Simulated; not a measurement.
Run report: Al₂Ru, single-point calculation

- system: Al₂Ru (C2/m, 9 atoms in the cell)
- method: DFT LDA, scalar-relativistic, plane waves, PAW, PAW set soft_1, no spin polarisation

The structure derives from a Materials Project entry. Figures and captions count atoms from 1; the log counts them from 0 in places.

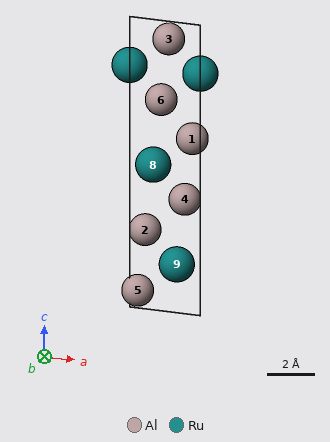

Fig. 1: The structure as given in the input (spheres-only view of the cell of the calculation, along the b axis; atoms are numbered from 1 in the order of the input).

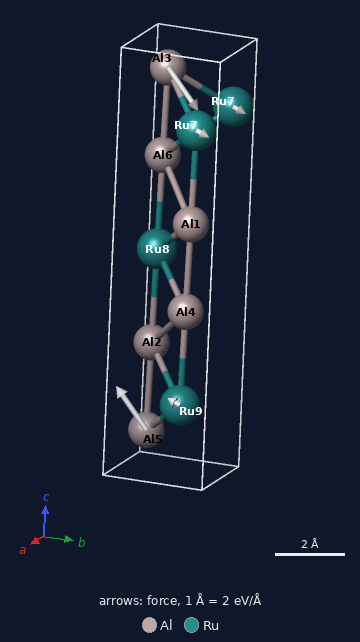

Fig. 2: Forces on the atoms as white arrows (ball-and-stick view of the cell of the calculation, seen slightly off an axis; atoms are numbered from 1 in the order of the input); the smallest are left out. The largest act on Al3, Al5 (3.13 eV/Å). The geometry is not a stationary point of this energy.

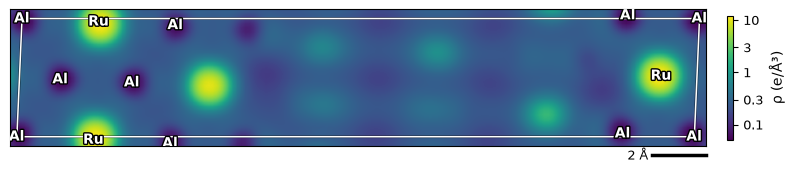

Fig. 3: Valence charge density (pseudo) on the (011) plane of the conventional cell. The section cuts through Al and Ru sites. Al–Ru (2.56 Å): ρ is about 0.39 e/Å³ halfway. Al–Al (2.66 Å): ρ is about 0.24 e/Å³ halfway. Al–Ru (2.85 Å): ρ at the midpoint is about 0.3 e/Å³. Away from the nuclei the density in this plane falls to 0.13 e/Å³ at its lowest. Core electrons are frozen (PAW), so the fields are smoothed inside the atomic spheres.

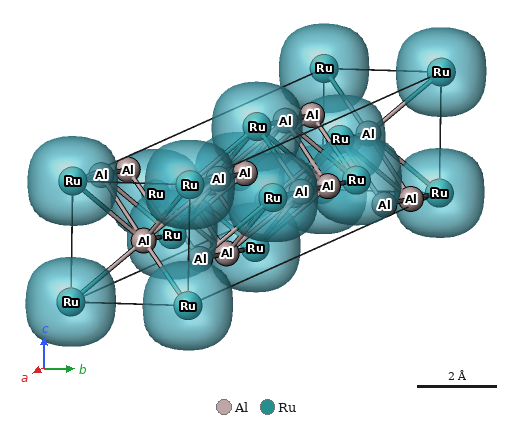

Fig. 4: Isosurface of the valence pseudo-density at 0.4 e/Å³ (cyan), seen slightly off an axis. Sticks mark near contacts. The outline is the cell set on symmetry axes. At this value the density breaks into separate islands; it holds about 65 % of the electrons treated as valence (semicore included). It is pinched off along the Al–Al (2.30 Å), Al–Ru (2.56 Å), Al–Al (2.66 Å) and Al–Ru (2.85 Å) contacts. On the grid the lowest density along these lines, outside the cores, is 0.32 e/Å³ (Al–Al, 2.30 Å), 0.29 e/Å³ (Al–Ru, 2.56 Å), 0.24 e/Å³ (Al–Al, 2.66 Å) and 0.27 e/Å³ (Al–Ru, 2.85 Å).

The input that produced these results follows, with the program's output.

**Input**
```yaml
crystal:
  lattice:
    - [-3.0989204128, 0.0, 0.0]
    - [0.0, -3.0989204128, 0.0]
    - [1.5494602064, 0.7747301032, 12.5259440023]
  atoms:
    - { symbol: Al, position: [0.8863620305, 0.7348560153, 0.6060240611] }
    - { symbol: Al, position: [0.2196953639, 0.1515226819, 0.2726907277] }
    - { symbol: Al, position: [0.5530286972, 0.3181893486, 0.9393573944] }
    - { symbol: Al, position: [0.7803046361, 0.6818273181, 0.3939092723] }
    - { symbol: Al, position: [0.1136379695, 0.0984939847, 0.0605759389] }
    - { symbol: Al, position: [0.4469713028, 0.2651606514, 0.7272426056] }
    - { symbol: Ru, position: [0.0, -0.208325, 0.8333] }
    - { symbol: Ru, position: [0.3333333333, 0.2083416667, 0.4999666667] }
    - { symbol: Ru, position: [0.6666666667, 0.6250083333, 0.1666333333] }
basis:
  ecutwfc: 420
kpoints:
  mp_grid: { grid: [13, 13, 3] }
hamiltonian:
  xc: lda
  pseudopotentials: { kind: paw, paw: { folder: soft_1 } }
scf:
  occupations: { method: gaussian, width: 0.15 }
output:
  forces: true
  stress: true
  eigenvalues: true
  write_density: true
  write_potential: true
  elf: true
  volumetric_format: npy
```

Launched with:
```bash
dft run input.yaml --threads 4 --pin off --max-ram 8192MiB --backend cpu --events-out ev --progress --plain --runs-dir out
```

**Log**
```
Warning: [file] the record states the generating functional pbe (its physics header spells it `PBE`), which answers neither for hamiltonian.xc's functional nor for the lda family's — results may be inconsistent (PPs are generated against a specific XC)
Warning: [file] the record states the generating functional pbe (its physics header spells it `PBE`), which answers neither for hamiltonian.xc's functional nor for the lda family's — results may be inconsistent (PPs are generated against a specific XC)
Warning: crystal.symmetry: narrowed to the stabiliser of the k-point mesh — unitary ops 4 → 2; excluded 2 operations that carry a point of the 13×13×3 mesh (shift [0, 0, 0]) off the mesh (the run samples exactly the mesh kpoints.mp_grid names, as under crystal.symmetry.detect: false, and its converged state has the mesh's symmetry, not the crystal's; ε∞, the Born charges and the force constants of a linear response (`dielectric:` by the response, `phonons.method: dfpt`) are averaged over those of the crystal's operations that the state keeps within a tolerance, where `mesh_tensors`, `unaveraged_element` or `gamma_mean_max_change_ev_ang2` stands beside them; a row that `dielectric.field_direction` solves alone is averaged likewise, with nothing beside; a Γ-centred mesh of equal divisions is mapped onto itself by every operation and keeps the whole group, as does a half-shifted one under kpoints.further_shifts: images)
Engine: dft, x86_64-unknown-linux-gnu
Pseudopotentials: kind: paw
Pseudopotential: Al, paw, valence charge 3, recommended cutoff 420 eV (normal), [file]
Pseudopotential: Ru, paw, valence charge 16, recommended cutoff 420 eV (normal), [file]
Functional definition: SPW92
  exchange = slater_x
  correlation = pw_c
Crystal: 9 atoms, lattice volume = 120.290 Å³
Basis set: ecut = 420 eV, 2371 PW (Γ)
Bands: 42, of which v1, the nominal top of the filled ones, is band 33 counted from 1 (32 counted from 0)
Symmetry: 2 space group operations
k-points: 254 of 507
Non-local potential: Al, projectors of the file, l = 0: 2, l = 1: 2, l = 2: 1
Non-local potential: Ru, projectors of the file, l = 0: 3, l = 1: 2, l = 2: 2, l = 3: 1
PAW form: soft (Blöchl's): semilocal exchange-correlation on the pseudo side does not see the compensation charge
PAW frozen core: Al, regenerated for the run's functional, and the local potential with it (the file was generated under x = pbe(κ = 0.804, μ = 0.2195149727645171), c = pbe(β = 0.06672455060314922))
PAW frozen core: Ru, regenerated for the run's functional, and the local potential with it (the file was generated under x = pbe(κ = 0.804, μ = 0.2195149727645171), c = pbe(β = 0.06672455060314922))
PAW one-centre angular grid: Al, 110 points (default); XC on 64 Gauss nodes
PAW one-centre angular grid: Ru, 590 points (default); XC on 64 Gauss nodes
Initial density: superposition of atomic densities (chi_scale 0.1, normalization cell, long waves kept (reshape's long-wave potential 0.00 eV rms))
Initial wavefunctions: pseudopotential atomic-orbital guess
Functional: x = slater, c = lda
SCF iter   1: F=—  HF=-20362.401144 eV  |F-HF|=—  |Δ(HF+E_count)|=         —  Δρ=1.26e-1  dr2=2.59e1  ethr=3.10e-3  ⟨swp⟩=7.3  Hψ=45195  notcnv=0
preconditioner: auto → Resta (q_TF=auto, 2.469 Å⁻¹)  ε∞=11.5  [insulator: Δε(μ)=0.386 eV  Ē_g=6.780 eV  σ=0.150 eV  W_gap=0.93  n_scr=32 (ndim 8)  ℏωp=21.9 eV  f_vac=0.000  D(μ)=0.06/eV (n_scr^D=0)  ε∞_Penn≈11.5]
SCF iter   2: F=—  HF=-20357.696931 eV  |F-HF|=—  |Δ(HF+E_count)|=    4.70e0  Δρ=4.66e-2  dr2=3.05e0  ethr=3.10e-3  ⟨swp⟩=2.8  Hψ=22798  notcnv=0  defer=642
preconditioner: auto → Kerker (q_TF=auto, 2.469 Å⁻¹)  [metal: Δε(μ)=0.042 eV  Ē_g=6.685 eV  σ=0.150 eV  W_gap=0.16  n_scr=32 (ndim 8)  ℏωp=21.9 eV  f_vac=0.000  D(μ)=0.54/eV (n_scr^D=2)]
SCF iter   3: F=—  HF=-20357.052412 eV  |F-HF|=—  |Δ(HF+E_count)|=   6.45e-1  Δρ=9.74e-3  dr2=8.20e-2  ethr=3.10e-3  ⟨swp⟩=2.0  Hψ=16074  notcnv=0  defer=650
SCF iter   4: F=—  HF=-20357.030644 eV  |F-HF|=—  |Δ(HF+E_count)|=   2.18e-2  Δρ=2.69e-3  dr2=8.95e-3  ethr=1.24e-4  ⟨swp⟩=2.9  Hψ=19845  notcnv=0  defer=505
SCF iter   5: F=—  HF=-20357.027845 eV  |F-HF|=—  |Δ(HF+E_count)|=   2.80e-3  Δρ=8.11e-4  dr2=1.24e-3  ethr=1.36e-5  ⟨swp⟩=2.5  Hψ=16988  notcnv=0  defer=505
SCF iter   6: F=—  HF=-20357.027641 eV  |F-HF|=—  |Δ(HF+E_count)|=   2.04e-4  Δρ=1.61e-4  dr2=1.22e-4  ethr=1.88e-6  ⟨swp⟩=2.1  Hψ=14113  notcnv=0  defer=505
SCF iter   7: F=—  HF=-20357.027627 eV  |F-HF|=—  |Δ(HF+E_count)|=   1.36e-5  Δρ=2.92e-5  dr2=2.02e-5  ethr=1.84e-7  ⟨swp⟩=1.3  Hψ=10939  notcnv=0  defer=505
SCF iter   8: F=—  HF=-20357.027627 eV  |F-HF|=—  |Δ(HF+E_count)|=   7.79e-7  Δρ=1.21e-5  dr2=8.50e-7  ethr=3.06e-8  ⟨swp⟩=1.4  Hψ=10558  notcnv=0  defer=505
SCF iter   9: F=-20357.027626 eV  HF=-20357.027626 eV  |F-HF|=7.56e-8  |Δ(HF+E_count)|=   1.10e-7  Δρ=4.78e-6  dr2=8.01e-8  ethr=1.52e-10  ⟨swp⟩=14.7  Hψ=71273  notcnv=0
SCF 1 converged in 9 iterations: F = -20357.027626 eV  dr2 = 8.01e-8
  greatest PAW one-centre occupation: 1.000 electrons in one spin orbital (limit 2), on the Ru atom at site 7 (counted from 0), in its partial waves of l = 0
SCF converged after 9 iterations
Free energy (F): -20357.027626 eV
Harris-Foulkes:  -20357.027626 eV  (|F-HF|=7.56e-8)
Internal energy: -20357.008808 eV  (E = F + TS)
E sigma→0 (E₀):  -20357.018217 eV
Entropy (-TS):   -0.018819 eV (-2.091 meV/atom)
Fermi energy:    14.247811 eV
--- Per-component energies (eV) ---
  E_band       = -425.719844
  E_kinetic    = 1543.335315
  E_local      = -6421.999378  (includes V_loc(G=0)·N_el)
  E_nonlocal   = 1325.759639
  E_hartree    = 2430.227107
  E_xc         = -742.962416
  E_vxc        = -835.022445  (∫ρ·V_xc dr)
  E_paw        = -12822.867754  (= ΣΔE_a)
  E_vpaw       = -898.250148  (= ΣTr[D̂ρ^β])
  E_aug_tail   = 0.001814  (compensation charges beyond the density's cutoff)
  E_ewald      = -5670.552486
  E_core_change = 2.049353  (= ΣΔE_core)
  E_smearing   = -0.018819  (= −TS)
  E_closure    = 0.000000  (closes the sum)
  Σ components = -20357.027626   (vs F -20357.027626, Δ=0.00e0)
--- Forces (eV/Å), atoms counted from 1 ---
  atom   1  Al     0.00048762     0.03338950     0.02345667
  atom   2  Al     0.00045152     0.04491474    -0.09005623
  atom   3  Al     0.00051345    -2.04656183    -2.36698805
  atom   4  Al    -0.00048762    -0.03338950    -0.02345667
  atom   5  Al    -0.00051345     2.04656183     2.36698805
  atom   6  Al    -0.00045152    -0.04491474     0.09005623
  atom   7  Ru     0.00058316    -0.81103396    -0.31576859
  atom   8  Ru     0.00000000     0.00000000     0.00000000
  atom   9  Ru    -0.00058316     0.81103396     0.31576859
  max |Σ_I F_I| component: 5.55e-17 eV/Å
--- Stress (GPa, compression-positive) ---
        4.424374      -0.004897      -0.003738
       -0.004897      -1.201176       7.979632
       -0.003738       7.979632       5.156489
  P = ⅓ Tr σ = 2.7932 GPa (27.932 kbar)
--- Band table (eV; the first three rows and the last of 254) ---
  k-point 0: bands = ["-58.2726", "-58.1805", "-58.1805", "-28.3493", "-28.3430", "-28.2832", "-28.2697", "-28.2696", "-28.2634", "-28.2631", "-28.1778", "-28.1766", "3.1182", "4.0791", "4.1344", "6.7762", "6.7825", "8.6835", "10.1086", "10.1746", "10.2524", "11.6351", "11.7342", "12.1683", "12.2127", "12.2230", "12.4743", "12.4794", "12.5258", "12.5575", "13.2149", "13.2909", "13.2913", "16.4531", "17.5988", "17.6000", "17.7803", "18.2845", "18.8129", "19.3616", "19.3756", "19.4942"]
  k-point 1: bands = ["-58.2726", "-58.1805", "-58.1805", "-28.3493", "-28.3430", "-28.2832", "-28.2697", "-28.2696", "-28.2634", "-28.2632", "-28.1778", "-28.1766", "3.2317", "3.5678", "4.7806", "5.8806", "7.6967", "8.4095", "10.0991", "10.1997", "10.2367", "11.5738", "11.8792", "12.0960", "12.2121", "12.2426", "12.3459", "12.4356", "12.5792", "12.6186", "13.2150", "13.2900", "13.2921", "16.8261", "17.2985", "17.6307", "17.9556", "18.3762", "18.3781", "19.1176", "19.2051", "19.2929"]
  k-point 2: bands = ["-58.2720", "-58.1800", "-58.1799", "-28.3514", "-28.3486", "-28.2823", "-28.2699", "-28.2697", "-28.2689", "-28.2689", "-28.1789", "-28.1776", "3.2173", "4.1505", "4.2440", "6.8148", "6.9136", "8.7694", "10.1345", "10.2081", "10.2921", "11.5779", "11.5897", "11.7320", "12.1934", "12.3246", "12.4777", "12.4922", "12.5438", "12.8648", "13.0848", "13.1550", "13.1613", "16.3124", "16.9466", "17.5778", "17.7454", "17.9511", "18.1975", "19.3871", "19.5469", "19.6175"]
  k-point 253: bands = ["-58.2624", "-58.1703", "-58.1703", "-28.4916", "-28.4121", "-28.4121", "-28.3387", "-28.2674", "-28.2567", "-28.2566", "-28.1637", "-28.1636", "6.4688", "6.8777", "7.0997", "7.6219", "7.7332", "8.0519", "9.1668", "9.4463", "9.6762", "10.7897", "10.9513", "11.1017", "11.2914", "11.4001", "11.6343", "11.8800", "11.8981", "12.0198", "12.7699", "12.8389", "12.8936", "14.6670", "14.7664", "14.9280", "17.1164", "17.3943", "17.4178", "18.8948", "19.5755", "19.6789"]
```

**Results in brief**

| quantity | value |
| --- | --- |
| outcome | converged |
| space group (tolerance 0.01 Å) | C2/m (12) |
| electrons treated | 66 |
| free energy | −20357.0276 eV |
| Fermi energy | 14.248 eV |
| gap on the k-point mesh | none (metallic) |
| pressure | 2.79 GPa |
| largest force (length of the vector) | 3.129 eV/Å |
| hardware | 4 threads of AMD EPYC (Zen 3), 32 GiB of memory available, shared host |
| wall time | 26 s (CPU time 1.7 min) |
| peak memory | 1.1 GiB |

Warnings of the run: the PAW datasets were made with another functional; the k-point mesh lowers the symmetry that the run can use.
